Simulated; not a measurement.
**Ga_Sn (+1) in a 72-atom cell of SnO2 (P4_2/mnm)**

How does the lattice of SnO2 (P4_2/mnm) respond to Ga_Sn at charge +1, and which states lie at the filling edge? The model is a cell of 72 host atoms with 1 Sn taken out and 1 Ga put in.

Main program and level: unnamed code; plane-wave PAW DFT, r2SCAN; relaxation and single points of a defect supercell at fixed charge in a uniform background.

### Step 1. Set-up

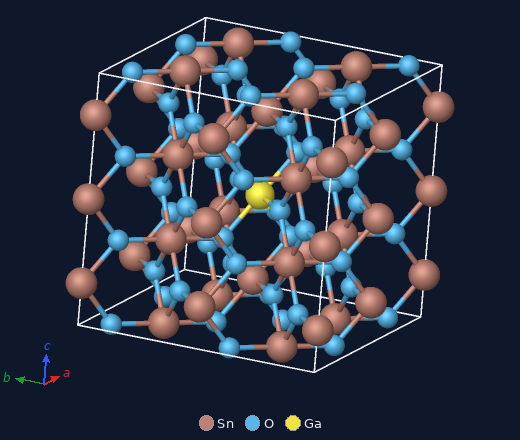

The starting structure, seen from a free direction (tin pink, oxygen blue, gallium yellow). Some periodic images of atoms are drawn too.

The cell holds 72 atoms: 23 Sn, 48 O and 1 Ga. Its edges and angles: a = 9.516 Å, b = 9.516 Å, c = 9.602 Å, α = 90.0°, β = 90.0°, γ = 90.0°. It derives from SnO2 (space group P4_2/mnm). Nearest the centre at fractional (0.500, 0.500, 0.667): Ga68 at 0.00 Å, O71 at 2.06 Å, O18 at 2.06 Å, O28 at 2.07 Å, O45 at 2.07 Å, O34 at 2.07 Å, O51 at 2.07 Å, Sn62 at 3.20 Å. The cell carries charge +1.

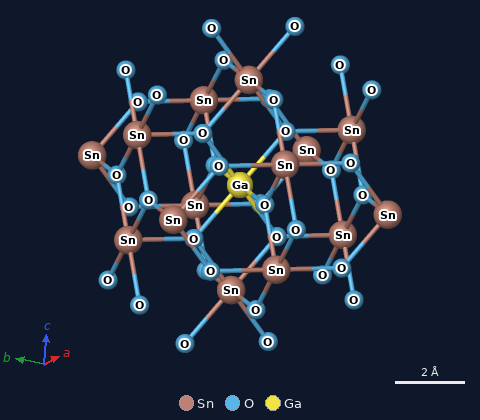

The atoms within 5 Å of the centre.

As a file:

```xyz
72
Lattice="9.5155 0.0000 0.0000 0.0000 9.5155 0.0000 0.0000 0.0000 9.6020" Properties=species:S:1:pos:R:3 pbc="T T T"
Sn    2.3789    2.3789    1.6003
Sn    0.0000    0.0000    0.0000
O     0.9233    3.8345    1.6003
O     3.8345    0.9233    1.6003
O     1.4556    1.4556    0.0000
O     3.3022    3.3022    0.0000
Sn    2.3789    2.3789    4.8010
Sn    0.0000    0.0000    3.2007
O     0.9233    3.8345    4.8010
O     3.8345    0.9233    4.8010
O     1.4556    1.4556    3.2007
O     3.3022    3.3022    3.2007
Sn    2.3789    2.3789    8.0017
Sn    0.0000    0.0000    6.4014
O     0.9233    3.8345    8.0017
O     3.8345    0.9233    8.0017
O     1.4556    1.4556    6.4014
O     3.3022    3.3022    6.4014
Sn    2.3789    7.1366    1.6003
Sn    0.0000    4.7578    0.0000
O     0.9233    8.5922    1.6003
O     3.8345    5.6810    1.6003
O     1.4556    6.2134    0.0000
O     3.3022    8.0599    0.0000
Sn    2.3789    7.1366    4.8010
Sn    0.0000    4.7578    3.2007
O     0.9233    8.5922    4.8010
O     3.8345    5.6810    4.8010
O     1.4556    6.2134    3.2007
O     3.3022    8.0599    3.2007
Sn    2.3789    7.1366    8.0017
Sn    0.0000    4.7578    6.4014
O     0.9233    8.5922    8.0017
O     3.8345    5.6810    8.0017
O     1.4556    6.2134    6.4014
O     3.3022    8.0599    6.4014
Sn    7.1366    2.3789    1.6003
Sn    4.7578    0.0000    0.0000
O     5.6810    3.8345    1.6003
O     8.5922    0.9233    1.6003
O     6.2134    1.4556    0.0000
O     8.0599    3.3022    0.0000
Sn    7.1366    2.3789    4.8010
Sn    4.7578    0.0000    3.2007
O     5.6810    3.8345    4.8010
O     8.5922    0.9233    4.8010
O     6.2134    1.4556    3.2007
O     8.0599    3.3022    3.2007
Sn    7.1366    2.3789    8.0017
Sn    4.7578    0.0000    6.4014
O     5.6810    3.8345    8.0017
O     8.5922    0.9233    8.0017
O     6.2134    1.4556    6.4014
O     8.0599    3.3022    6.4014
Sn    7.1366    7.1366    1.6003
Sn    4.7578    4.7578    0.0000
O     5.6810    8.5922    1.6003
O     8.5922    5.6810    1.6003
O     6.2134    6.2134    0.0000
O     8.0599    8.0599    0.0000
Sn    7.1366    7.1366    4.8010
Sn    4.7578    4.7578    3.2007
O     5.6810    8.5922    4.8010
O     8.5922    5.6810    4.8010
O     6.2134    6.2134    3.2007
O     8.0599    8.0599    3.2007
Sn    7.1366    7.1366    8.0017
Ga    4.7578    4.7578    6.4014
O     5.6810    8.5922    8.0017
O     8.5922    5.6810    8.0017
O     6.2134    6.2134    6.4014
O     8.0599    8.0599    6.4014
```

The host's dielectric constants go in as inputs: (4.60, 4.60, 4.91) for the electrons alone, (13.48, 13.48, 10.42) with the ions, from a response run on this crystal (DFPT, PBEsol) at that run's own cell.

The cell's shortest repeat is 9.5 Å.

### Step 2. Relaxing the atoms, r2SCAN

Random displacements of about 0.05 Å break the site symmetry at the start, so that the relaxation can reach a distorted minimum if there is one. Forces are taken at one point at (¼, ¼, ¼). The cell holds 1 electron fewer than the neutral one, with a uniform background that keeps it neutral on the whole.

The input, qp1.relax/input.yaml:

```yaml
crystal:
  lattice:
    - [4.75775154, 0.0, 0.0]
    - [0.0, 4.75775154, 0.0]
    - [0.0, 0.0, 3.20068146]
  atoms:
    - { symbol: Sn, position: [0.5, 0.5, 0.5] }
    - { symbol: Sn, position: [0.0, 0.0, 0.0] }
    - { symbol: O, position: [0.19405723, 0.80594277, 0.5] }
    - { symbol: O, position: [0.80594277, 0.19405723, 0.5] }
    - { symbol: O, position: [0.30594277, 0.30594277, 0.0] }
    - { symbol: O, position: [0.69405723, 0.69405723, 0.0] }
  supercell: [2, 2, 3]
  defects: [{ substitution: { at: 67, symbol: Ga } }]
total_charge: 1
basis:
  ecutwfc: 500
  xc_grid: 2
hamiltonian:
  xc: r2scan
  pseudopotentials: { kind: paw, paw: { folder: soft_1 } }
kpoints:
  mp_grid: { grid: [1, 1, 1], shift: [0.25, 0.25, 0.25] }
scf:
  occupations: { method: fixed }
  max_iter: 80
output:
  forces: true
  charged_corrections: { epsilon: [4.6, 4.6, 4.91], static_epsilon: [13.48, 13.48, 10.42] }
relax:
  f_tol: 0.02
  max_steps: 80
  random_displacement: { amplitude: 0.05, seed: 8778 }
checkpoint:
  write: "../qp1.relax.run"
  compress: false
  write_wavefunctions: true
  write_every: 100000
```

Started as:

```
dft run input.yaml --threads 8 --pin off --max-ram 15073MiB --backend cpu --events-out ev --progress --plain --runs-dir out
```

Numbers of over 12 decimals in the logs are rounded to 6 here.

The log of the run:

```text
[... repeated set-up lines and file paths are left out, and long positions are rounded to six places ...]
Engine: dft, aarch64-unknown-linux-gnu
Pseudopotentials: kind: paw
Pseudopotential: Sn, paw, valence charge 14, recommended cutoff 500 eV (meta_gga), soft_1/Sn.paw
Pseudopotential: O, paw, valence charge 6, recommended cutoff 500 eV (meta_gga), soft_1/O.paw
Pseudopotential: Ga, paw, valence charge 13, recommended cutoff 500 eV (meta_gga), soft_1/Ga.paw
Functional definition: r2SCAN
  parameter k0 = 0.174
  parameter k1 = 0.065
  parameter a1 = 4.9479
  exchange = r2scan_x(k0 = k0, k1 = k1, a1 = a1)
  correlation = r2scan_c
Crystal: 72 atoms, lattice volume = 869.415 Å³
Basis set: ecut = 500 eV, 22119 PW (Γ), exchange–correlation on 144×144×144 points (8 copies of the dense FFT grid, shifted against one another)
Bands: 383, of which v1, the nominal top of the filled ones, is band 311 counted from 1 (310 counted from 0)
Symmetry: 1 space group operations
k-points: 1
Non-local potential: Sn, projectors of the file, l = 0: 2, l = 1: 2, l = 2: 2, l = 3: 1
Non-local potential: O, projectors of the file, l = 0: 2, l = 1: 2, l = 2: 1
Non-local potential: Ga, projectors of the file, l = 0: 2, l = 1: 2, l = 2: 3, l = 3: 1
PAW form: soft (Blöchl's): semilocal exchange-correlation on the pseudo side does not see the compensation charge
PAW frozen core: Sn, regenerated for the run's functional (the file was generated under x = pbe(κ = 0.804, μ = 0.219515), c = pbe(β = 0.066725))
PAW frozen core: O, regenerated for the run's functional (the file was generated under x = pbe(κ = 0.804, μ = 0.219515), c = pbe(β = 0.066725))
PAW frozen core: Ga, regenerated for the run's functional (the file was generated under x = pbe(κ = 0.804, μ = 0.219515), c = pbe(β = 0.066725))
PAW one-centre angular grid: Sn, 590 points (default); XC on 160 Gauss nodes
PAW one-centre angular grid: O, 302 points (default); XC on 160 Gauss nodes
PAW one-centre angular grid: Ga, 590 points (default); XC on 160 Gauss nodes
Initial density: superposition of atomic densities (chi_scale 0.1, normalization cell, long waves kept (reshape's long-wave potential 0.06 eV rms))
Initial wavefunctions: pseudopotential atomic-orbital guess
Functional: x = r2scan, c = r2scan; τ floored in thin density (d = 2e-4 eV/Å³)
SCF iter   1: F=—  HF=-169991.582460 eV  |F-HF|=—  |Δ(HF+E_count)|=         —  Δρ=8.65e-2  dr2=5.12e1  dr2_τ=5.90e0  ethr=3.10e-3  ⟨swp⟩=4.0  Hψ=1230  notcnv=0  defer=70
preconditioner: auto → Resta (q_TF=auto, 2.580 Å⁻¹)  ε∞=3.2  [insulator: Δε(μ)=0.193 eV  Ē_g=20.966 eV  n_scr=250 (ndim 8)  ℏωp=31.4 eV  f_vac=0.000  ε∞_Penn≈3.2]
SCF iter   2: F=—  HF=-169986.693213 eV  |F-HF|=—  |Δ(HF+E_count)|=    4.89e0  Δρ=4.54e-2  dr2=1.23e1  dr2_τ=1.10e0  ethr=3.10e-3  ⟨swp⟩=2.0  Hψ=614  notcnv=0  defer=67
SCF iter   3: F=—  HF=-169988.507395 eV  |F-HF|=—  |Δ(HF+E_count)|=    1.81e0  Δρ=4.81e-2  dr2=2.52e1  dr2_τ=1.43e0  ethr=1.98e-3  ⟨swp⟩=4.0  Hψ=474  notcnv=0  defer=69
SCF iter   4: F=—  HF=-169987.898974 eV  |F-HF|=—  |Δ(HF+E_count)|=   6.08e-1  Δρ=2.58e-2  dr2=7.20e0  dr2_τ=3.81e-1  ethr=1.98e-3  ⟨swp⟩=2.0  Hψ=612  notcnv=0  defer=70
SCF iter   5: F=—  HF=-169987.791443 eV  |F-HF|=—  |Δ(HF+E_count)|=   1.08e-1  Δρ=1.84e-2  dr2=3.99e0  dr2_τ=2.31e-1  ethr=1.16e-3  ⟨swp⟩=2.0  Hψ=432  notcnv=0  defer=70
SCF iter   6: F=—  HF=-169987.376892 eV  |F-HF|=—  |Δ(HF+E_count)|=   4.15e-1  Δρ=1.04e-2  dr2=1.38e0  dr2_τ=3.82e-2  ethr=6.42e-4  ⟨swp⟩=2.0  Hψ=318  notcnv=0  defer=70
SCF iter   7: F=—  HF=-169987.256953 eV  |F-HF|=—  |Δ(HF+E_count)|=   1.20e-1  Δρ=7.18e-3  dr2=6.73e-1  dr2_τ=2.39e-2  ethr=2.23e-4  ⟨swp⟩=2.0  Hψ=418  notcnv=0  defer=70
SCF iter   8: F=—  HF=-169987.213222 eV  |F-HF|=—  |Δ(HF+E_count)|=   4.37e-2  Δρ=4.60e-3  dr2=2.63e-1  dr2_τ=9.78e-3  ethr=1.08e-4  ⟨swp⟩=2.0  Hψ=336  notcnv=0  defer=70
SCF iter   9: F=—  HF=-169987.211449 eV  |F-HF|=—  |Δ(HF+E_count)|=   1.77e-3  Δρ=4.72e-3  dr2=2.65e-1  dr2_τ=1.09e-2  ethr=4.22e-5  ⟨swp⟩=2.0  Hψ=396  notcnv=0  defer=70
SCF iter  10: F=—  HF=-169987.197173 eV  |F-HF|=—  |Δ(HF+E_count)|=   1.43e-2  Δρ=1.34e-3  dr2=1.85e-2  dr2_τ=9.52e-4  ethr=4.22e-5  ⟨swp⟩=2.0  Hψ=319  notcnv=0  defer=70
SCF iter  11: F=—  HF=-169987.196021 eV  |F-HF|=—  |Δ(HF+E_count)|=   1.15e-3  Δρ=7.61e-4  dr2=8.04e-3  dr2_τ=2.91e-4  ethr=2.97e-6  ⟨swp⟩=2.0  Hψ=394  notcnv=0  defer=70
SCF iter  12: F=—  HF=-169987.196775 eV  |F-HF|=—  |Δ(HF+E_count)|=   7.54e-4  Δρ=4.60e-4  dr2=2.34e-3  dr2_τ=1.01e-4  ethr=1.29e-6  ⟨swp⟩=2.0  Hψ=386  notcnv=0  defer=67
SCF iter  13: F=—  HF=-169987.196673 eV  |F-HF|=—  |Δ(HF+E_count)|=   1.02e-4  Δρ=1.13e-4  dr2=1.16e-4  dr2_τ=8.88e-6  ethr=3.76e-7  ⟨swp⟩=1.0  Hψ=316  notcnv=0  defer=67
SCF iter  14: F=—  HF=-169987.196682 eV  |F-HF|=—  |Δ(HF+E_count)|=   8.43e-6  Δρ=8.35e-5  dr2=8.24e-5  dr2_τ=5.29e-6  ethr=1.86e-8  ⟨swp⟩=2.0  Hψ=436  notcnv=0  defer=67
SCF iter  15: F=—  HF=-169987.196681 eV  |F-HF|=—  |Δ(HF+E_count)|=   5.26e-7  Δρ=3.98e-5  dr2=1.96e-5  dr2_τ=1.30e-6  ethr=1.33e-8  ⟨swp⟩=2.0  Hψ=327  notcnv=0  defer=67
SCF iter  16: F=-169987.196680 eV  HF=-169987.196681 eV  |F-HF|=1.11e-6  |Δ(HF+E_count)|=   2.12e-7  Δρ=1.43e-5  dr2=2.31e-6  dr2_τ=8.45e-8  ethr=1.61e-9  ⟨swp⟩=3.0  Hψ=871  notcnv=0
SCF 1 converged in 16 iterations: F = -169987.196680 eV  dr2 = 2.31e-6
  greatest PAW one-centre occupation: 0.996 electrons in one spin orbital (limit 2), on the Ga atom at site 67 (counted from 0), in its partial waves of l = 2
relax step   1: F+E_penalty+E_count = -169987.19667980 eV  Δ(F+E_penalty+E_count) = +0.000e0 eV  max|allowed force component| = 2.074e0 eV/Å  Δτ_max = 0.0000 Å  (16 SCF iters, dr2 threshold 1.00e-5 eV, accepted)
[... the SCF cycles and remarks between the steps are left out from here to the last step ...]
relax step   2: F+E_penalty+E_count = -169988.67563879 eV  Δ(F+E_penalty+E_count) = -1.479e0 eV  max|allowed force component| = 7.780e-1 eV/Å  Δτ_max = 0.0761 Å  (9 SCF iters, dr2 threshold 1.00e-4 eV, accepted)
relax step   3: F+E_penalty+E_count = -169988.98908944 eV  Δ(F+E_penalty+E_count) = -3.135e-1 eV  max|allowed force component| = 6.356e-2 eV/Å  Δτ_max = 0.0620 Å  (9 SCF iters, dr2 threshold 3.78e-5 eV, accepted)
SCF iter   1: F=—  HF=-169988.988144 eV  |F-HF|=—  |Δ(HF+E_count)|=         —  Δρ=8.14e-4  dr2=3.00e-3  dr2_τ=2.87e-2  ethr=8.90e-6  ⟨swp⟩=5.0  Hψ=738  notcnv=0  defer=70
SCF iter   2: F=—  HF=-169988.990550 eV  |F-HF|=—  |Δ(HF+E_count)|=   2.41e-3  Δρ=5.25e-4  dr2=2.50e-3  dr2_τ=1.43e-4  ethr=4.82e-7  ⟨swp⟩=2.0  Hψ=726  notcnv=0  defer=70
SCF iter   3: F=—  HF=-169988.990771 eV  |F-HF|=—  |Δ(HF+E_count)|=   2.21e-4  Δρ=6.08e-4  dr2=4.81e-3  dr2_τ=2.42e-4  ethr=4.02e-7  ⟨swp⟩=2.0  Hψ=486  notcnv=0  defer=69
SCF iter   4: F=—  HF=-169988.990473 eV  |F-HF|=—  |Δ(HF+E_count)|=   2.98e-4  Δρ=1.19e-4  dr2=1.36e-4  dr2_τ=1.14e-5  ethr=4.02e-7  ⟨swp⟩=2.0  Hψ=409  notcnv=0  defer=67
SCF iter   5: F=—  HF=-169988.990493 eV  |F-HF|=—  |Δ(HF+E_count)|=   1.97e-5  Δρ=9.40e-5  dr2=9.76e-5  dr2_τ=7.41e-6  ethr=2.18e-8  ⟨swp⟩=2.0  Hψ=483  notcnv=0  defer=67
SCF iter   6: F=—  HF=-169988.991558 eV  |F-HF|=—  |Δ(HF+E_count)|=   1.07e-3  Δρ=3.79e-5  dr2=1.47e-5  dr2_τ=1.27e-6  ethr=1.57e-8  ⟨swp⟩=2.0  Hψ=436  notcnv=0  defer=67
SCF iter   7: F=—  HF=-169988.991557 eV  |F-HF|=—  |Δ(HF+E_count)|=   8.60e-7  Δρ=1.59e-5  dr2=2.33e-6  dr2_τ=2.26e-7  ethr=2.36e-9  ⟨swp⟩=2.0  Hψ=438  notcnv=0  defer=67
SCF iter   8: F=—  HF=-169988.991557 eV  |F-HF|=—  |Δ(HF+E_count)|=   2.84e-8  Δρ=8.38e-6  dr2=5.81e-7  dr2_τ=6.18e-8  ethr=3.74e-10  ⟨swp⟩=2.0  Hψ=458  notcnv=0  defer=67
SCF iter   9: F=—  HF=-169988.991558 eV  |F-HF|=—  |Δ(HF+E_count)|=   1.66e-7  Δρ=5.07e-6  dr2=1.84e-7  dr2_τ=2.04e-8  ethr=9.34e-11  ⟨swp⟩=2.0  Hψ=468  notcnv=0  defer=67
SCF iter  10: F=-169988.991558 eV  HF=-169988.991558 eV  |F-HF|=1.59e-8  |Δ(HF+E_count)|=   9.49e-8  Δρ=2.78e-6  dr2=6.06e-8  dr2_τ=7.93e-9  ethr=1.61e-11  ⟨swp⟩=4.0  Hψ=1152  notcnv=0
SCF 4 converged in 10 iterations: F = -169988.991558 eV  dr2 = 6.06e-8
relax step   4: F+E_penalty+E_count = -169988.99155768 eV  Δ(F+E_penalty+E_count) = -2.468e-3 eV  max|allowed force component| = 1.019e-2 eV/Å  Δτ_max = 0.0117 Å  (10 SCF iters, accepted)
NSCF: frozen V_eff on 1 k-points
the band table was solved once a step of the walk had ended and its energy, with any forces and stress, was formed, with the checks that follow a solve (1670 applications of the Hamiltonian). They found nothing against the state; [...]
iter 1 solved again at ethr=9.79e-12 eV; its pass at ethr=3.10e-3 eV (dr2=6.09e-8 eV) is discarded
SCF iter   1: F=—  HF=-169988.991558 eV  |F-HF|=—  |Δ(HF+E_count)|=         —  Δρ=2.78e-6  dr2=6.06e-8  dr2_τ=7.92e-9  ethr=9.79e-12  ⟨swp⟩=1.0  Hψ=1065  notcnv=0
SCF iter   2: F=-169988.991558 eV  HF=-169988.991558 eV  |F-HF|=4.40e-8  |Δ(HF+E_count)|=   1.69e-8  Δρ=2.60e-6  dr2=6.58e-8  dr2_τ=5.78e-9  ethr=9.75e-12  ⟨swp⟩=4.0  Hψ=981  notcnv=0
SCF 5 converged in 2 iterations: F = -169988.991558 eV  dr2 = 6.58e-8
NSCF: frozen V_eff on 1 k-points
the band table was solved once a step of the walk had ended and its energy, with any forces and stress, was formed, with the checks that follow a solve (1210 applications of the Hamiltonian). They found nothing against the state; [...]
SCF converged after 2 iterations
Free energy (F): -169988.991558 eV
Harris-Foulkes:  -169988.991558 eV  (|F-HF|=4.40e-8)
Internal energy: -169988.991558 eV  (E = F + TS)
E sigma→0 (E₀):  -169988.991558 eV
Fermi energy:    8.313520 eV
--- Per-component energies (eV) ---
  E_band       = -1979.049218
  E_kinetic    = 12165.018685
  E_local      = -38754.422362  (includes V_loc(G=0)·N_el)
  E_nonlocal   = 5742.463771
  E_hartree    = 17871.335136
  E_xc         = -6079.467310
  E_vxc        = -6859.464935  (∫ρ·V_xc dr)
  E_paw        = -111135.595526  (= ΣΔE_a)
  E_vpaw       = -10445.810512  (= ΣTr[D̂ρ^β])
  E_aug_tail   = 0.014618  (compensation charges beyond the density's cutoff)
  E_vtau       = 430.481357  (kinetic-family band-sum trace: ∫τ·v_τ [+ j·A + Jᵃ·Aᵃ] dr)
  E_ewald      = -49813.064718
  E_core_change = 14.726148  (= ΣΔE_core)
  E_smearing   = -0.000000  (= −TS)
  E_closure    = -0.000000  (closes the sum)
  E_deformation_potential = 17.496895  (in the stress; not in F)
  Σ components = -169988.991558   (vs F -169988.991558, Δ=0.00e0)
--- Forces (eV/Å), atoms counted from 1 ---
  atom   1  Sn    -0.00239017     0.00078509     0.00249609
  atom   2  Sn     0.00362870     0.00233278    -0.00251214
  [... 15 atoms left out ...]
  atom  18  O      0.00663255     0.00482887     0.00347917
  [... 9 atoms left out ...]
  atom  28  O     -0.00476874     0.00414826     0.00209372
  [... 5 atoms left out ...]
  atom  34  O     -0.00269420     0.00489411    -0.00102915
  [... 10 atoms left out ...]
  atom  45  O      0.00205128    -0.00118545     0.00151664
  [... 5 atoms left out ...]
  atom  51  O      0.00571196    -0.00391441    -0.00367163
  [... 1 atom left out ...]
  atom  53  O     -0.00128525     0.00359055     0.00045839
  [... 2 atoms left out ...]
  atom  56  Sn     0.00281012     0.00627935     0.00511030
  [... 5 atoms left out ...]
  atom  62  Sn    -0.00647218    -0.01012453    -0.00516725
  [... 5 atoms left out ...]
  atom  68  Ga     0.00194638    -0.00309760    -0.00007104
  [... 2 atoms left out ...]
  atom  71  O     -0.00618529    -0.00478059    -0.00251350
  [... 1 atom left out ...]
  max |Σ_I F_I| component: 9.54e-4 eV/Å
--- Charged-cell corrections in eV (Makov–Payne, q = +1.000 e, ε = [13.480, 13.480, 10.420]) ---
  F (periodic)     = -169988.991558  (uncorrected; the corrections below are reported, never added to it)
  E_corr1          = +0.171879  (monopole, q²α_M/2ε̄L, of the cell on which ε is isotropic)
  F Makov-Payne    = -169988.819678  (F + E_corr1; no measured alignment; for a localised charge, not one spread in a band: unchecked)
  no potential alignment in this run, which stands beside a crystal: run the host's input off dft write-host-input, and read the two finished runs by dft place-levels (neither reads a slab, a wire or a sheet, whose cell leaves a vacuum)
--- Band table (eV) ---
  k-point 0: bands = ["-12.8997", "-12.8777", "-12.7899", "-12.7879", [... 375 left out ...] "20.6936", "20.6973", "20.7452", "20.8126"]
--- Relaxed structure (4 steps of the walk, 4 accepted, 0 SCFs on fresh bases) ---
  F+E_penalty+E_count = -169988.99155768 eV   max|allowed force component| = 1.019e-2 eV/Å
  atoms:
    - { symbol: Sn, position: [0.249052, 0.249790, 0.167079] }
    - { symbol: Sn, position: [-0.000329, 0.000451, -0.000284] }
    [... 15 atoms left out ...]
    - { symbol: O, position: [0.350675, 0.351469, 0.667070] }
    [... 9 atoms left out ...]
    - { symbol: O, position: [0.404353, 0.595661, 0.505904] }
    [... 5 atoms left out ...]
    - { symbol: O, position: [0.404472, 0.595812, 0.828176] }
    [... 10 atoms left out ...]
    - { symbol: O, position: [0.594910, 0.405052, 0.505923] }
    [... 5 atoms left out ...]
    - { symbol: O, position: [0.595048, 0.405240, 0.828191] }
    [... 1 atom left out ...]
    - { symbol: O, position: [0.653727, 0.151550, 0.667027] }
    [... 2 atoms left out ...]
    - { symbol: Sn, position: [0.499770, 0.500516, -0.003239] }
    [... 5 atoms left out ...]
    - { symbol: Sn, position: [0.499679, 0.500420, 0.337334] }
    [... 5 atoms left out ...]
    - { symbol: Ga, position: [0.499668, 0.500480, 0.667047] }
    [... 2 atoms left out ...]
    - { symbol: O, position: [0.648712, 0.649440, 0.667011] }
    [... 1 atom left out ...]
```

Wall time 87 s (8 threads of Arm Neoverse V2, shared host); peak memory 2.8 GiB; 11 min of CPU time.

The steps of the relaxation:

```tsv
step	energy less that of the first step (eV)	largest force component (eV/Å)
1	0.0000	2.0737
2	-1.4790	0.7780
3	-1.7924	0.0636
4	-1.7949	0.0102
```

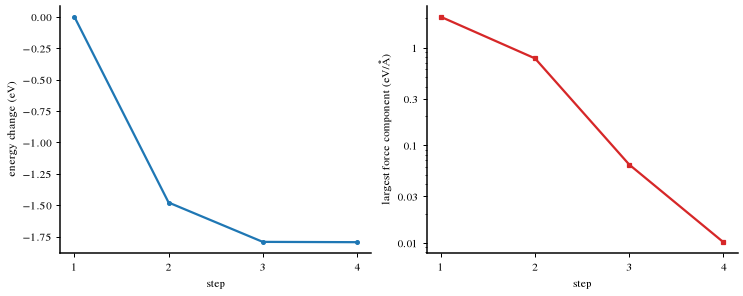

Energy and largest force along the relaxation.

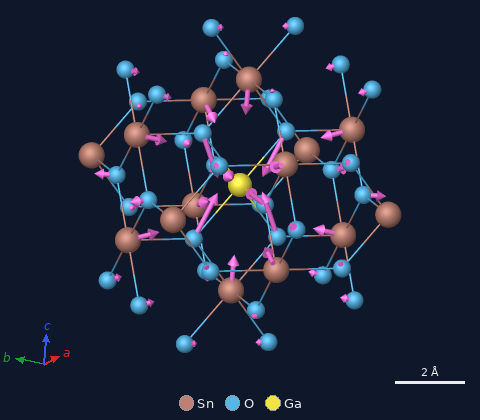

Displacements in the relaxation from the typed sites near the centre, exaggerated, the mean shift taken out; the longest in the cell stands for 0.06 Å.

The atoms that moved most (Å, from the sites as typed, ahead of the random displacement, the mean shift of all atoms taken out):

```tsv
atom	dx	dy	dz	length
O45	-0.017	0.015	0.053	0.058
O28	0.016	-0.017	0.053	0.058
O34	0.017	-0.016	-0.053	0.058
O51	-0.016	0.017	-0.053	0.058
O71	-0.038	-0.038	0.000	0.054
O18	0.037	0.038	0.000	0.053
Sn67	-0.023	-0.023	-0.013	0.036
Sn7	0.023	0.023	0.013	0.035
```

The largest force component ends at 0.0102 eV/Å, within the tolerance of 0.02 eV/Å. The energy fell by 1.79 eV, counted from the randomly displaced start.

Neighbours of Ga68 at the end:

```tsv
atom	distance (Å)
O71	2.005
O18	2.005
O28	2.009
O34	2.009
O51	2.010
O45	2.010
Sn62	3.166
Sn56	3.166
```

[end of part 1 of 2]

[Logs are printed without paths, hosts, clocks, repeated set-up lines and the standing remarks that a program may print on its own settings, such as how far it seeks lower states.]

[Hosts, paths, dates, database ids (printed as entryN), source tags and the programs' standing remarks are cut or masked in the printed files.]

[A defect's name tells the site on which it was built; relaxed atoms can leave that site.]

[For some hosts the program warned that the k-mesh of the response run may be too coarse for force constants and the static dielectric constant; such warnings are not shown here.]
